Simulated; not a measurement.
# AlO2 (quartet): correlated methods under varied settings

What do other methods and options give for AlO2 (quartet) at this geometry, and how long do they take?

Program: an electronic-structure code, Gaussian basis. Level of theory: the settings change from run to run. These are calculated values, not measurements.

35 further runs of the same task are left out: 12 for a known fault of the program, 7 that didn't finish, 16 set aside as unsound or not needed.

### Step 1. The geometry

The geometry is a PBE0/def2-TZVP stationary point (not a proven minimum) of the parent state, kept for this charge and spin.

3 atoms, charge 0, spin multiplicity 4.

Atoms are counted from 1 here; the program's logs count them from 0.

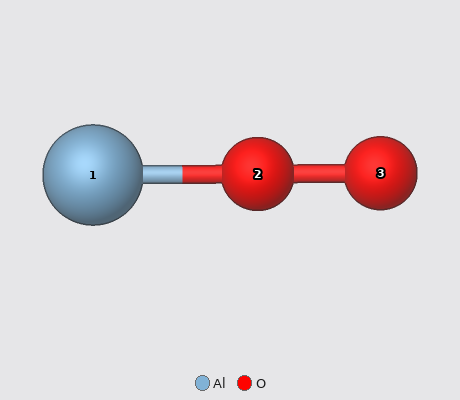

The structure; aluminium light blue, oxygen red; atoms are numbered from 1 in the order of the file.

### Step 2. MP2 on ROHF/STO-3G

in.yaml reads:

```yaml
crystal:
  periodic: [false, false, false]
  atoms:
    - {symbol: Al, position_ang: [0.000000, 0.000000, 1.586946]}
    - {symbol: O, position_ang: [0.000000, 0.000000, -0.146400]}
    - {symbol: O, position_ang: [0.000000, 0.000000, -1.440545]}
basis:
  gaussian: {orbitals: STO-3G}
magnetization: {spin_polarized: false, initial_magnetization: 3}
correlation: {method: mp2, electrons: all}
```

Run with:

```console
$ dft run in.yaml --threads 1 --pin off --events-out ev --progress --plain --max-ram 2393MiB
```

Standard output:

```text
Functional definition: HF
  name "HF"
  cite "Fock, Z. Phys. 61, 126 (1930) doi:10.1007/BF01340294"
  parent pbe
  exchange = exact_x
  correlation = 0
239 factors; integrals over basis functions are off by at most 2.3e-5 eV
mean field evaluation 1: about -10513.7656 eV, gradient 1.0e1 eV
mean field evaluation 2: about -10513.8789 eV, gradient 1.0e1 eV
mean field evaluation 4: about -10515.0006 eV, gradient 1.1e1 eV
mean field evaluation 8: about -10516.1599 eV, gradient 1.9e-1 eV
mean field evaluation 16: about -10514.6051 eV, gradient 2.0e0 eV
mean field evaluation 32: about -10514.1614 eV, gradient 1.7e1 eV
mean field evaluation 64: about -10516.1403 eV, gradient 3.5e-1 eV
mean field evaluation 96: about -10514.7421 eV, gradient 9.5e-1 eV
mean field -10516.15507761 eV, -386.4615709962 hartree, gradient 1.8e-6 eV, S^2 3.750000; 12 other end points of the search recorded, 0 dependent functions left out
mean field evaluation 128: about -10514.1781 eV, gradient 2.1e0 eV
mean field evaluation 160: about -10514.2920 eV, gradient 8.4e-2 eV
mean field evaluation 192: about -10516.1046 eV, gradient 4.6e-4 eV
mean field evaluation 224: about -10516.1594 eV, gradient 1.3e0 eV
reference -10516.15507761 eV, -386.4615709962 hartree; 16, 13 occupied and 3, 6 virtual orbitals, 239 factors
second order -1.82270833 eV of doubles, -0.02030254 eV of singles
Total energy: -10517.99808849 eV, -386.5293003967 hartree
```

It took 0.69 s on 1 thread of Arm Neoverse V1, shared host.

### Step 3. HF/6-31G

in.yaml reads:

```yaml
crystal:
  periodic: [false, false, false]
  atoms:
    - {symbol: Al, position_ang: [0.000000, 0.000000, 1.586946]}
    - {symbol: O, position_ang: [0.000000, 0.000000, -0.146400]}
    - {symbol: O, position_ang: [0.000000, 0.000000, -1.440545]}
basis:
  gaussian: {orbitals: 6-31G, point_charges: [{charge: 0.50, position_ang: [3.330, 0.657, 0.743]}]}
magnetization: {spin_polarized: true, initial_magnetization: 3}
hamiltonian: {xc: hf}
scf: {lower_state_search: full}
output: {orbitals: {seedname: orbitals}}
```

Launched as before.

Standard output, shortened:

```text
Functional definition: HF
  name "HF"
  cite "Fock, Z. Phys. 61, 126 (1930) doi:10.1007/BF01340294"
  parent pbe
[...]
293 factors; integrals over basis functions are off by at most 1.5e-4 eV
[...]
mean field -10649.93600774 eV, -391.3779294985 hartree, gradient 5.9e-6 eV, S^2 3.761724; 9 other end points of the search recorded, 0 dependent functions left out
reference -10649.93600774 eV, -391.3779294985 hartree; 16, 13 occupied and 15, 18 virtual orbitals, 293 factors
Total energy: -10649.93600774 eV, -391.3779294985 hartree
```

Wall time 1.1 s (1 thread of Arm Neoverse V1, shared host).

From the report: ⟨S²⟩ of the determinant 3.762 (pure quartet: 3.75).

### Step 4. CASSCF(5,7)/cc-pVDZ

in.yaml reads:

```yaml
crystal:
  periodic: [false, false, false]
  atoms:
    - {symbol: Al, position_ang: [0.000000, 0.000000, 1.586946]}
    - {symbol: O, position_ang: [0.000000, 0.000000, -0.146400]}
    - {symbol: O, position_ang: [0.000000, 0.000000, -1.440545]}
basis:
  gaussian: {orbitals: cc-pVDZ}
magnetization: {spin_polarized: false, initial_magnetization: 3}
correlation: {active_space: {window: {electrons: 5, orbitals: 7}}}
scf: {lower_state_search: off}
```

Same command.

Standard output, shortened:

```text
Functional definition: HF
  name "HF"
  cite "Fock, Z. Phys. 61, 126 (1930) doi:10.1007/BF01340294"
  parent pbe
[...]
442 factors; integrals over basis functions are off by at most 1.1e-3 eV
[...]
mean field -10651.89311114 eV, -391.4498517218 hartree, gradient 7.2e-6 eV, S^2 3.750000; 0 other end points of the search recorded, 0 dependent functions left out
reference -10651.89311114 eV, -391.4498517218 hartree; 16, 13 occupied and 30, 33 virtual orbitals, 442 factors
state -10652.42838475 eV, -391.4695226643 hartree
Total energy: -10652.42838475 eV, -391.4695226643 hartree
Checks for a lower state left out: stability, starts, cluster_reference, orbital_swaps, neighbouring_geometries, increment
```

Wall time 0.66 s (1 thread of Arm Neoverse V1, shared host).

From the report: 245 determinants; active occupations 1.98, 1.00, 1.00, 1.00, 0.02, 0.00, 0.00.

### Step 5. CCSD/6-31G

Changes to in.yaml since step 4:

```diff
@@ -7,5 +7,5 @@
 basis:
-  gaussian: {orbitals: cc-pVDZ}
+  gaussian: {orbitals: 6-31G}
 magnetization: {spin_polarized: false, initial_magnetization: 3}
-correlation: {active_space: {window: {electrons: 5, orbitals: 7}}}
-scf: {lower_state_search: off}
+hamiltonian: {xc: {name: PBE}}
+correlation: {method: ccsd, electrons: outside_noble_gas}
```

Same command.

Standard output, shortened:

```text
Functional definition: PBE
  name "PBE"
  cite "Perdew, Burke & Ernzerhof, Phys. Rev. Lett. 77, 3865 (1996) doi:10.1103/PhysRevLett.77.3865"
  parent pbe
[...]
293 factors; integrals over basis functions are off by at most 1.5e-4 eV
[...]
mean field -10674.83117475 eV, -392.2928100117 hartree, gradient 2.3e-6 eV, S^2 3.750000; 12 other end points of the search recorded, 0 dependent functions left out
[...]
7 core orbitals not correlated: weight in the atoms' cores, before any rotation towards them, 1.000 or more for the frozen orbitals, at most 0.000 for the correlated occupied ones
reference -10647.38446247 eV, -391.2841619394 hartree; 9, 6 occupied and 15, 18 virtual orbitals, 293 factors
second order -8.35643416 eV of doubles, -0.94470118 eV of singles
cycle   1  -7.91396563 eV  change    6.4e-2 eV  update   7.4e-2
[...]
cycle  22  -8.66773971 eV  change   -2.4e-6 eV  update   4.9e-6
WARN: these amplitudes may be one of several solutions (largest doubles amplitude 0.07, level shift 4.88 eV)
Total energy: -10656.05220218 eV, -391.6026954985 hartree
```

Run time: 12 s. Hardware: 1 thread of Arm Neoverse V1, shared host.

From the report: correlation -8.6677 eV; T1 0.140; largest double amplitude 0.07. The orbitals are Kohn-Sham ones, so correlation energy and T1 don't compare with those on Hartree-Fock orbitals. The report flags that the cluster equations may have other roots.

### Step 6. CCSD on UHF/cc-pVDZ

Changes to in.yaml since step 5:

```diff
@@ -7,5 +7,4 @@
 basis:
-  gaussian: {orbitals: 6-31G}
-magnetization: {spin_polarized: false, initial_magnetization: 3}
-hamiltonian: {xc: {name: PBE}}
+  gaussian: {orbitals: cc-pVDZ}
+magnetization: {spin_polarized: true, initial_magnetization: 3}
 correlation: {method: ccsd, electrons: outside_noble_gas}
```

Same command.

Standard output, shortened:

```text
Functional definition: HF
  name "HF"
  cite "Fock, Z. Phys. 61, 126 (1930) doi:10.1007/BF01340294"
  parent pbe
[...]
442 factors; integrals over basis functions are off by at most 1.1e-3 eV
[...]
mean field -10652.07221850 eV, -391.4564337959 hartree, gradient 2.2e-6 eV, S^2 3.761330; 13 other end points of the search recorded, 0 dependent functions left out
determinant -10652.07221850 eV, -391.4564337959 hartree, with singles and doubles -10662.15734592 eV, -391.8270553927 hartree
determinant -10651.98946404 eV, -391.4533926257 hartree, with singles and doubles -10662.01333984 eV, -391.8217632669 hartree
determinant -10650.25437457 eV, -391.3896292638 hartree, with singles and doubles -10661.41948514 eV, -391.7999395092 hartree
determinant -10649.17392907 eV, -391.3499236238 hartree, with singles and doubles -10659.56860276 eV, -391.7319208362 hartree
determinant -10649.09878561 eV, -391.3471621528 hartree, with singles and doubles -10659.97814250 eV, -391.7469711440 hartree
determinant -10652.07221850 eV, -391.4564337959 hartree, with singles and doubles -10662.16362912 eV, -391.8272862962 hartree
determinant -10651.98946404 eV, -391.4533926257 hartree, with singles and doubles -10662.01796807 eV, -391.8219333513 hartree
7 core orbitals not correlated: weight in the atoms' cores, before any rotation towards them, 1.000 or more for the frozen orbitals, at most 0.000 for the correlated occupied ones
reference -10652.07221850 eV, -391.4564337959 hartree; 9, 6 occupied and 30, 33 virtual orbitals, 442 factors
second order -9.59737483 eV of doubles, -0.00000000 eV of singles
cycle   1  -10.09140995 eV  change    6.7e-7 eV  update   4.5e-6
Total energy: -10662.16362845 eV, -391.8272862715 hartree
```

Run time: 12 s. Hardware: 1 thread of Arm Neoverse V1, shared host.

From the report: ⟨S²⟩ of the determinant 3.761 (pure quartet: 3.75); correlation -10.0914 eV; T1 0.034; largest double amplitude 0.04.

### Step 7. CCSD(T) on UHF/cc-pVDZ

Changes to in.yaml since step 6:

```diff
@@ -9,2 +9,3 @@
 magnetization: {spin_polarized: true, initial_magnetization: 3}
-correlation: {method: ccsd, electrons: outside_noble_gas}
+correlation: {method: ccsd_t, electrons: outside_noble_gas}
+accuracy: high
```

Same command.

Standard output, shortened:

```text
Functional definition: HF
  name "HF"
  cite "Fock, Z. Phys. 61, 126 (1930) doi:10.1007/BF01340294"
  parent pbe
[...]
877 factors; integrals over basis functions are off by at most 3.4e-9 eV
[...]
mean field -10652.07240305 eV, -391.4564405781 hartree, gradient 1.6e-8 eV, S^2 3.761330; 13 other end points of the search recorded, 0 dependent functions left out
determinant -10652.07240305 eV, -391.4564405781 hartree, with singles and doubles -10662.15753394 eV, -391.8270623023 hartree
determinant -10651.98964717 eV, -391.4533993556 hartree, with singles and doubles -10662.01352511 eV, -391.8217700753 hartree
determinant -10650.25455534 eV, -391.3896359068 hartree, with singles and doubles -10661.41968622 eV, -391.7999468986 hartree
determinant -10649.17412919 eV, -391.3499309781 hartree, with singles and doubles -10659.56879638 eV, -391.7319279517 hartree
determinant -10649.09892543 eV, -391.3471672910 hartree, with singles and doubles -10659.97828670 eV, -391.7469764434 hartree
determinant -10652.07240305 eV, -391.4564405781 hartree, with singles and doubles -10662.16381743 eV, -391.8272932165 hartree
determinant -10651.98964717 eV, -391.4533993556 hartree, with singles and doubles -10662.01815370 eV, -391.8219401730 hartree
7 core orbitals not correlated: weight in the atoms' cores, before any rotation towards them, 1.000 or more for the frozen orbitals, at most 0.000 for the correlated occupied ones
reference -10652.07240305 eV, -391.4564405781 hartree; 9, 6 occupied and 30, 33 virtual orbitals, 877 factors
second order -9.59739498 eV of doubles, -0.00000000 eV of singles
cycle   1  -10.09141378 eV  change    6.0e-7 eV  update   4.5e-6
[...]
cycle  18  -10.09141661 eV  change  -8.0e-10 eV  update  2.9e-10
perturbative correction -0.28453938 eV, -0.0104566295 hartree
Total energy: -10662.44835905 eV, -391.8377499279 hartree
```

Run time: 22 s. Hardware: 1 thread of Arm Neoverse V1, shared host.

From the report: ⟨S²⟩ of the determinant 3.761 (pure quartet: 3.75); correlation -10.3760 eV; T1 0.034; largest double amplitude 0.04.

### Step 8. All runs side by side

 † marks a result that the program doubts.

```csv
level,correlated,functions,energy (eV),time
MP2 on ROHF/STO-3G,all,19,-10517.9981,0.69 s
HF/6-31G (beside a point charge),,31,-10649.9360,1.1 s
"CASSCF(5,7)/cc-pVDZ",,46,-10652.4284,0.66 s
CCSD/6-31G (on PBE orbitals) †,outside noble gas,31,-10656.0522,12 s
CCSD on UHF/cc-pVDZ,outside noble gas,46,-10662.1636,12 s
CCSD(T) on UHF/cc-pVDZ,outside noble gas,46,-10662.4484,22 s
```

### Step 9. Results

```
quantity                         value
    runs                             6
quickest   CASSCF(5,7)/cc-pVDZ, 0.66 s
 slowest  CCSD(T) on UHF/cc-pVDZ, 22 s
```

In words: Total energies in different bases, with other cores or another treatment of relativity can't be set against each other. CCSD(T) on UHF/cc-pVDZ took 33 times as long as CASSCF(5,7)/cc-pVDZ; the jobs differ in more than the method.
